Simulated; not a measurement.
# ZrHSeClF2: molecular dynamics (part 1 of 2)

ZrHSeClF2, SMILES [F][Zr]([F])([Cl])[SeH], computed with RKS r2SCAN/def2-SVP.

The geometry comes from this level: PBE0-D4/def2-TZVP. Figures and captions count atoms from 1; the log counts them from 0 in places.

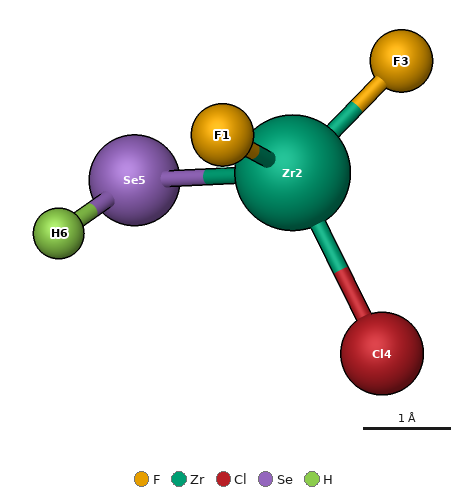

Fig. 1: The structure as given in the input (ball-and-stick view, seen at a tilt; atoms are numbered from 1 in the order of the input). Sticks mark near contacts. Bond lengths as drawn: Cl–Zr 2.34 Å, F–Zr 1.88 to 1.89 Å, H–Se 1.47 Å and Se–Zr 2.57 Å.

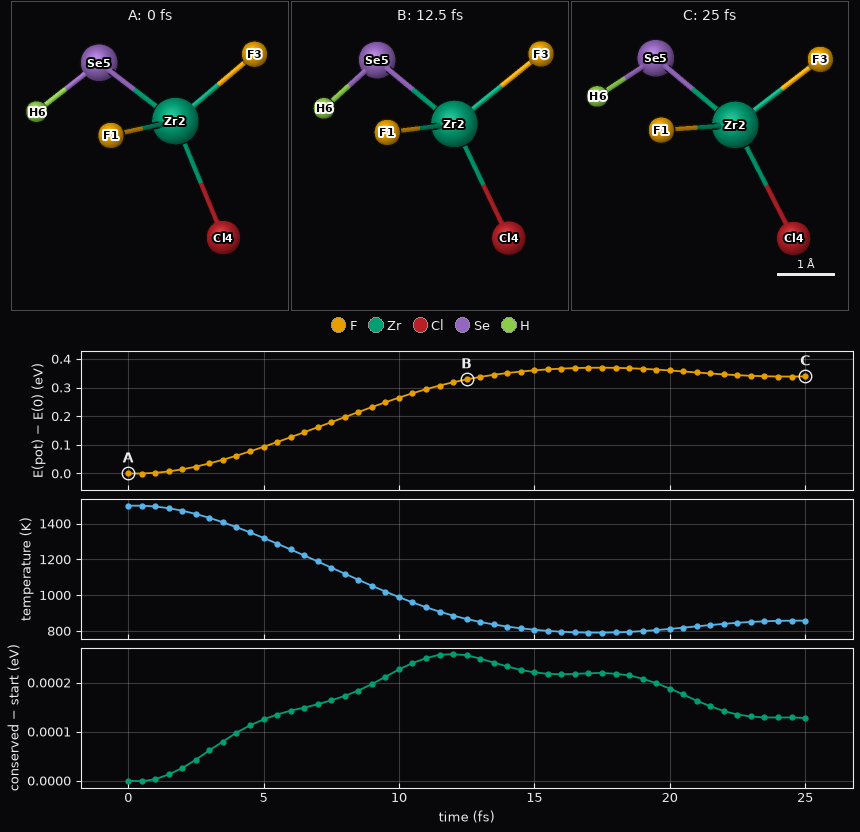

Fig. 2: Frames of the molecular dynamics (ball-and-stick, seen at a tilt) above the curves, on which the letters mark them. The trajectory kept here has 51 frames over 25 fs. The temperature starts at 1500 K, ranges from 790 to 1500 K and averages 823 K over the second half. The potential energy ends 0.339 eV above its first value. The conserved quantity stays within 0.00026 eV. After an unweighted best fit of the last frame on the first, the root-mean-square displacement is 0.20 Å.

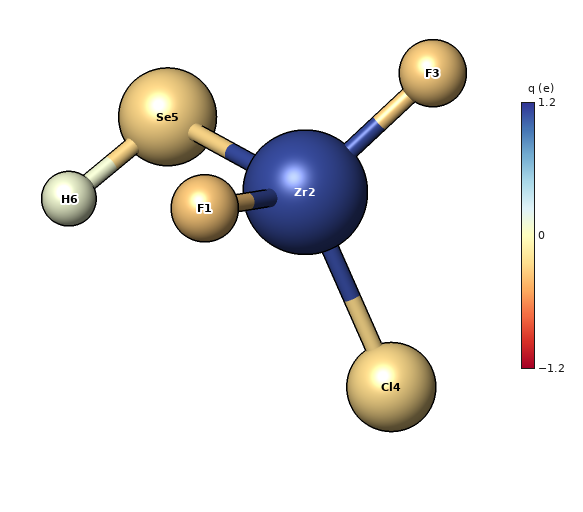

Fig. 3: Mulliken charges, as the colour of each atom (ball-and-stick view, seen at a tilt; atoms are numbered from 1 in the order of the input). By element: F −0.34 to −0.32, Zr +1.11, Cl −0.25, Se −0.28 and H +0.08 e.

These pictures come from the run below.

Input file:
```yaml
crystal:
  periodic: [false, false, false]
  atoms:
    - {symbol: F, position_ang: [-0.503273, -1.059128, 1.600897]}
    - {symbol: Zr, position_ang: [0.318755, -0.503384, -0.001914]}
    - {symbol: F, position_ang: [2.160706, -0.888811, -0.038889]}
    - {symbol: Cl, position_ang: [-0.756053, -1.550335, -1.791947]}
    - {symbol: Se, position_ang: [0.086081, 2.045307, -0.193471]}
    - {symbol: H, position_ang: [-1.264117, 1.892351, 0.379124]}
basis:
  gaussian: {orbitals: def2-SVP}
hamiltonian: {xc: {name: r2SCAN}}
md: {timestep: 0.5 fs, n_steps: 50, ensemble: nvt_nose_hoover, temperature: 1500, initial_velocities: maxwell_boltzmann, seed: 205}
```

Run as:
```bash
dft run in.yaml --threads 4 --pin off --events-out ev --progress --plain --max-ram 10444MiB
```

Output:
```
Functional definition: r2SCAN
  name "r2SCAN"
  cite "Furness, Kaplan, Ning, Perdew & Sun, J. Phys. Chem. Lett. 11, 8208 (2020) doi:10.1021/acs.jpclett.0c02405"
  cite "Furness, Kaplan, Ning, Perdew & Sun, J. Phys. Chem. Lett. 11, 9248 (2020) doi:10.1021/acs.jpclett.0c03077"
  parent r2scan
  parameter k0 = 0.174
  parameter k1 = 0.065
  parameter a1 = 4.9479
  exchange = r2scan_x(k0 = k0, k1 = k1, a1 = a1)
  correlation = r2scan_c
1173 factors; their error is unknown
mean field evaluation 1: about -84588.6567 eV, gradient 4.9e1 eV
mean field evaluation 2: about -84546.8870 eV, gradient 1.7e2 eV
mean field evaluation 4: about -84592.3407 eV, gradient 8.1e0 eV
mean field evaluation 8: about -84592.5490 eV, gradient 1.5e-1 eV
mean field evaluation 16: about -84592.4208 eV, gradient 1.4e-4 eV
mean field -84592.42082508 eV, -3108.7141265194 hartree, gradient 4.4e-5 eV, S^2 0.000000; 0 other end points of the search recorded, 0 dependent functions left out
the calculation of the forces begins
reference -84592.42085401 eV, -3108.7141275826 hartree; 41, 41 occupied and 73, 73 virtual orbitals, 1173 factors
md step     0: t =     0.00 fs  T =  1500.0 K  F+E_penalty+E_count = -84592.42082508 eV  E_kin = 0.775560 eV  conserved = -84591.64526509 eV  (29 SCF iters)
these checks for a lower state are left out or cut short: starts, cluster_reference, orbital_swaps, neighbouring_geometries, increment
1173 factors; their error is unknown
mean field -84592.42097034 eV, -3108.7141318577 hartree, gradient 2.0e-5 eV, S^2 0.000000; 0 other end points of the search recorded, 0 dependent functions left out
the calculation of the forces begins
reference -84592.42099928 eV, -3108.7141329210 hartree; 41, 41 occupied and 73, 73 virtual orbitals, 1173 factors
md step     1: t =     0.50 fs  T =  1500.3 K  F+E_penalty+E_count = -84592.42097034 eV  E_kin = 0.775704 eV  conserved = -84591.64526617 eV  (32 SCF iters)
[... from here on the SCF iterations and repeated set-up lines of each step are left out, up to the last step ...]
md step     2: t =     1.00 fs  T =  1495.6 K  F+E_penalty+E_count = -84592.41854246 eV  E_kin = 0.773281 eV  conserved = -84591.64526192 eV  (32 SCF iters)
md step     3: t =     1.50 fs  T =  1486.1 K  F+E_penalty+E_count = -84592.41361191 eV  E_kin = 0.768360 eV  conserved = -84591.64525247 eV  (32 SCF iters)
md step     4: t =     2.00 fs  T =  1472.0 K  F+E_penalty+E_count = -84592.40633106 eV  E_kin = 0.761093 eV  conserved = -84591.64523866 eV  (32 SCF iters)
md step     5: t =     2.50 fs  T =  1453.9 K  F+E_penalty+E_count = -84592.39692052 eV  E_kin = 0.751701 eV  conserved = -84591.64522184 eV  (32 SCF iters)
md step     6: t =     3.00 fs  T =  1432.1 K  F+E_penalty+E_count = -84592.38564804 eV  E_kin = 0.740449 eV  conserved = -84591.64520347 eV  (32 SCF iters)
md step     7: t =     3.50 fs  T =  1407.3 K  F+E_penalty+E_count = -84592.37280392 eV  E_kin = 0.727628 eV  conserved = -84591.64518456 eV  (32 SCF iters)
md step     8: t =     4.00 fs  T =  1380.0 K  F+E_penalty+E_count = -84592.35867869 eV  E_kin = 0.713526 eV  conserved = -84591.64516730 eV  (32 SCF iters)
md step     9: t =     4.50 fs  T =  1350.8 K  F+E_penalty+E_count = -84592.34354027 eV  E_kin = 0.698411 eV  conserved = -84591.64515222 eV  (32 SCF iters)
md step    10: t =     5.00 fs  T =  1320.0 K  F+E_penalty+E_count = -84592.32762131 eV  E_kin = 0.682517 eV  conserved = -84591.64513983 eV  (32 SCF iters)
md step    11: t =     5.50 fs  T =  1288.2 K  F+E_penalty+E_count = -84592.31111157 eV  E_kin = 0.666033 eV  conserved = -84591.64512992 eV  (32 SCF iters)
md step    12: t =     6.00 fs  T =  1255.4 K  F+E_penalty+E_count = -84592.29415930 eV  E_kin = 0.649108 eV  conserved = -84591.64512214 eV  (33 SCF iters)
md step    13: t =     6.50 fs  T =  1222.1 K  F+E_penalty+E_count = -84592.27687857 eV  E_kin = 0.631859 eV  conserved = -84591.64511558 eV  (32 SCF iters)
md step    14: t =     7.00 fs  T =  1188.3 K  F+E_penalty+E_count = -84592.25936289 eV  E_kin = 0.614380 eV  conserved = -84591.64510899 eV  (32 SCF iters)
md step    15: t =     7.50 fs  T =  1154.2 K  F+E_penalty+E_count = -84592.24170266 eV  E_kin = 0.596763 eV  conserved = -84591.64510139 eV  (32 SCF iters)
md step    16: t =     8.00 fs  T =  1120.1 K  F+E_penalty+E_count = -84592.22400265 eV  E_kin = 0.579113 eV  conserved = -84591.64509247 eV  (32 SCF iters)
md step    17: t =     8.50 fs  T =  1086.1 K  F+E_penalty+E_count = -84592.20639479 eV  E_kin = 0.561563 eV  conserved = -84591.64508131 eV  (32 SCF iters)
md step    18: t =     9.00 fs  T =  1052.7 K  F+E_penalty+E_count = -84592.18904748 eV  E_kin = 0.544283 eV  conserved = -84591.64506797 eV  (30 SCF iters)
md step    19: t =     9.50 fs  T =  1020.2 K  F+E_penalty+E_count = -84592.17216406 eV  E_kin = 0.527474 eV  conserved = -84591.64505319 eV  (33 SCF iters)
md step    20: t =    10.00 fs  T =   989.0 K  F+E_penalty+E_count = -84592.15597168 eV  E_kin = 0.511362 eV  conserved = -84591.64503824 eV  (32 SCF iters)
md step    21: t =    10.50 fs  T =   959.7 K  F+E_penalty+E_count = -84592.14070197 eV  E_kin = 0.496179 eV  conserved = -84591.64502521 eV  (33 SCF iters)
md step    22: t =    11.00 fs  T =   932.5 K  F+E_penalty+E_count = -84592.12656416 eV  E_kin = 0.482131 eV  conserved = -84591.64501464 eV  (33 SCF iters)
md step    23: t =    11.50 fs  T =   907.8 K  F+E_penalty+E_count = -84592.11372355 eV  E_kin = 0.469383 eV  conserved = -84591.64500847 eV  (33 SCF iters)
md step    24: t =    12.00 fs  T =   885.9 K  F+E_penalty+E_count = -84592.10227964 eV  E_kin = 0.458034 eV  conserved = -84591.64500681 eV  (33 SCF iters)
md step    25: t =    12.50 fs  T =   866.7 K  F+E_penalty+E_count = -84592.09225921 eV  E_kin = 0.448112 eV  conserved = -84591.64500947 eV  (33 SCF iters)
md step    26: t =    13.00 fs  T =   850.2 K  F+E_penalty+E_count = -84592.08362001 eV  E_kin = 0.439574 eV  conserved = -84591.64501567 eV  (32 SCF iters)
md step    27: t =    13.50 fs  T =   836.2 K  F+E_penalty+E_count = -84592.07626582 eV  E_kin = 0.432328 eV  conserved = -84591.64502379 eV  (33 SCF iters)
md step    28: t =    14.00 fs  T =   824.4 K  F+E_penalty+E_count = -84592.07007013 eV  E_kin = 0.426247 eV  conserved = -84591.64503218 eV  (33 SCF iters)
md step    29: t =    14.50 fs  T =   814.6 K  F+E_penalty+E_count = -84592.06490139 eV  E_kin = 0.421203 eV  conserved = -84591.64503925 eV  (33 SCF iters)
md step    30: t =    15.00 fs  T =   806.7 K  F+E_penalty+E_count = -84592.06064595 eV  E_kin = 0.417082 eV  conserved = -84591.64504441 eV  (33 SCF iters)
md step    31: t =    15.50 fs  T =   800.3 K  F+E_penalty+E_count = -84592.05722177 eV  E_kin = 0.413803 eV  conserved = -84591.64504718 eV  (33 SCF iters)
md step    32: t =    16.00 fs  T =   795.5 K  F+E_penalty+E_count = -84592.05458444 eV  E_kin = 0.411322 eV  conserved = -84591.64504781 eV  (33 SCF iters)
md step    33: t =    16.50 fs  T =   792.3 K  F+E_penalty+E_count = -84592.05272288 eV  E_kin = 0.409627 eV  conserved = -84591.64504703 eV  (33 SCF iters)
md step    34: t =    17.00 fs  T =   790.5 K  F+E_penalty+E_count = -84592.05164791 eV  E_kin = 0.408728 eV  conserved = -84591.64504590 eV  (33 SCF iters)
md step    35: t =    17.50 fs  T =   790.3 K  F+E_penalty+E_count = -84592.05137615 eV  E_kin = 0.408642 eV  conserved = -84591.64504547 eV  (33 SCF iters)
md step    36: t =    18.00 fs  T =   791.8 K  F+E_penalty+E_count = -84592.05191288 eV  E_kin = 0.409372 eV  conserved = -84591.64504671 eV  (34 SCF iters)
md step    37: t =    18.50 fs  T =   794.7 K  F+E_penalty+E_count = -84592.05323667 eV  E_kin = 0.410897 eV  conserved = -84591.64505032 eV  (31 SCF iters)
md step    38: t =    19.00 fs  T =   799.1 K  F+E_penalty+E_count = -84592.05528826 eV  E_kin = 0.413158 eV  conserved = -84591.64505667 eV  (33 SCF iters)
md step    39: t =    19.50 fs  T =   804.7 K  F+E_penalty+E_count = -84592.05796509 eV  E_kin = 0.416053 eV  conserved = -84591.64506564 eV  (33 SCF iters)
md step    40: t =    20.00 fs  T =   811.2 K  F+E_penalty+E_count = -84592.06112261 eV  E_kin = 0.419439 eV  conserved = -84591.64507663 eV  (33 SCF iters)
md step    41: t =    20.50 fs  T =   818.4 K  F+E_penalty+E_count = -84592.06458248 eV  E_kin = 0.423137 eV  conserved = -84591.64508897 eV  (34 SCF iters)
md step    42: t =    21.00 fs  T =   825.8 K  F+E_penalty+E_count = -84592.06814551 eV  E_kin = 0.426950 eV  conserved = -84591.64510156 eV  (34 SCF iters)
md step    43: t =    21.50 fs  T =   833.0 K  F+E_penalty+E_count = -84592.07160916 eV  E_kin = 0.430678 eV  conserved = -84591.64511318 eV  (34 SCF iters)
md step    44: t =    22.00 fs  T =   839.6 K  F+E_penalty+E_count = -84592.07478606 eV  E_kin = 0.434132 eV  conserved = -84591.64512284 eV  (34 SCF iters)
md step    45: t =    22.50 fs  T =   845.5 K  F+E_penalty+E_count = -84592.07752018 eV  E_kin = 0.437159 eV  conserved = -84591.64512978 eV  (34 SCF iters)
md step    46: t =    23.00 fs  T =   850.3 K  F+E_penalty+E_count = -84592.07969807 eV  E_kin = 0.439644 eV  conserved = -84591.64513387 eV  (33 SCF iters)
md step    47: t =    23.50 fs  T =   853.9 K  F+E_penalty+E_count = -84592.08125166 eV  E_kin = 0.441519 eV  conserved = -84591.64513553 eV  (33 SCF iters)
md step    48: t =    24.00 fs  T =   856.3 K  F+E_penalty+E_count = -84592.08215188 eV  E_kin = 0.442752 eV  conserved = -84591.64513575 eV  (33 SCF iters)
md step    49: t =    24.50 fs  T =   857.5 K  F+E_penalty+E_count = -84592.08239331 eV  E_kin = 0.443338 eV  conserved = -84591.64513592 eV  (34 SCF iters)
these checks for a lower state are left out or cut short: starts, cluster_reference, orbital_swaps, neighbouring_geometries, increment
1173 factors; their error is unknown
mean field -84592.08197322 eV, -3108.7016739433 hartree, gradient 2.6e-5 eV, S^2 0.000000; 0 other end points of the search recorded, 0 dependent functions left out
the calculation of the forces begins
reference -84592.08200193 eV, -3108.7016749983 hartree; 41, 41 occupied and 73, 73 virtual orbitals, 1173 factors
1173 factors; their error is unknown
mean field evaluation 416: about -84592.1703 eV, gradient 4.0e0 eV
mean field -84592.08197322 eV, -3108.7016739433 hartree, gradient 2.6e-5 eV, S^2 0.000000; 1 other end points of the search recorded, 0 dependent functions left out
the calculation of the forces begins
reference -84592.08200193 eV, -3108.7016749983 hartree; 41, 41 occupied and 73, 73 virtual orbitals, 1173 factors
md step    50: t =    25.00 fs  T =   857.3 K  F+E_penalty+E_count = -84592.08197322 eV  E_kin = 0.443271 eV  conserved = -84591.64513746 eV  (33 SCF iters)
Total energy: -84592.08200193 eV, -3108.7016749983 hartree
Atom 0 at    -0.535650    -0.937935     1.756661 Å, force     0.504049     0.016111    -1.087528 eV/Å
Atom 1 at     0.270538    -0.585911     0.024244 Å, force     0.472172     1.345072    -0.082776 eV/Å
Atom 2 at     2.146976    -0.879959    -0.252727 Å, force    -0.917145     0.023229     0.410712 eV/Å
Atom 3 at    -0.655082    -1.662134    -1.887466 Å, force     0.034601     0.242026     0.590404 eV/Å
Atom 4 at     0.104459     2.160544    -0.171004 Å, force     0.150921    -1.798671    -0.015261 eV/Å
Atom 5 at    -1.022427     1.813546     0.705556 Å, force    -0.244598     0.172233     0.184450 eV/Å
Dipole moment:    -0.119932    -0.112217     0.183261 e Å
```

Trajectory as extended XYZ (Å, eV, eV/Å), 31 of the 51 frames kept, from step=0 to step=50:
```
6
Properties=species:S:1:pos:R:3:forces:R:3 step=0 time_fs=0.0 energy=-84592.42082 temperature=1500.0
F    -0.5033   -1.0591    1.6009   -0.1348  -0.0750   0.2343
Zr    0.3188   -0.5034   -0.0019   -0.0263   0.1832  -0.0548
F     2.1607   -0.8888   -0.0389    0.2784  -0.0524  -0.0112
Cl   -0.7561   -1.5503   -1.7919   -0.1121  -0.1129  -0.1747
Se    0.0861    2.0453   -0.1935    0.0413   0.0612  -0.0117
H    -1.2641    1.8924    0.3791   -0.0466  -0.0041   0.0181
6
Properties=species:S:1:pos:R:3:forces:R:3 step=2 time_fs=1.0 energy=-84592.41854 temperature=1495.6
F    -0.5019   -1.0523    1.6023   -0.2258  -0.1407   0.3997
Zr    0.3140   -0.5078    0.0008    0.4560   0.2989  -0.2977
F     2.1698   -0.8897   -0.0490   -0.0961   0.0115   0.0159
Cl   -0.7518   -1.5548   -1.7962   -0.1130  -0.1007  -0.1412
Se    0.0871    2.0514   -0.1928   -0.1034  -0.1062   0.0603
H    -1.2608    1.8662    0.3952    0.0823   0.0374  -0.0371
6
Properties=species:S:1:pos:R:3:forces:R:3 step=3 time_fs=1.5 energy=-84592.41361 temperature=1486.1
F    -0.5012   -1.0490    1.6031   -0.2705  -0.1727   0.4819
Zr    0.3116   -0.5100    0.0021    0.6877   0.3566  -0.4204
F     2.1744   -0.8901   -0.0540   -0.2750   0.0409   0.0309
Cl   -0.7496   -1.5571   -1.7983   -0.1131  -0.0945  -0.1240
Se    0.0876    2.0544   -0.1925   -0.1737  -0.1904   0.0966
H    -1.2590    1.8532    0.4031    0.1446   0.0601  -0.0650
6
Properties=species:S:1:pos:R:3:forces:R:3 step=5 time_fs=2.5 energy=-84592.39692 temperature=1453.9
F    -0.5000   -1.0423    1.6048   -0.3570  -0.2339   0.6424
Zr    0.3070   -0.5144    0.0048    1.1279   0.4708  -0.6653
F     2.1834   -0.8910   -0.0641   -0.6131   0.0947   0.0632
Cl   -0.7454   -1.5616   -1.8026   -0.1129  -0.0815  -0.0886
Se    0.0885    2.0604   -0.1918   -0.2947  -0.3567   0.1626
H    -1.2541    1.8277    0.4184    0.2498   0.1065  -0.1143
```

Time and hardware: the run behind this (6 atoms in its input) took 3.3 min of wall time on 4 threads of Arm Neoverse V1. The host was shared, so the time is rough. The program was a development build.
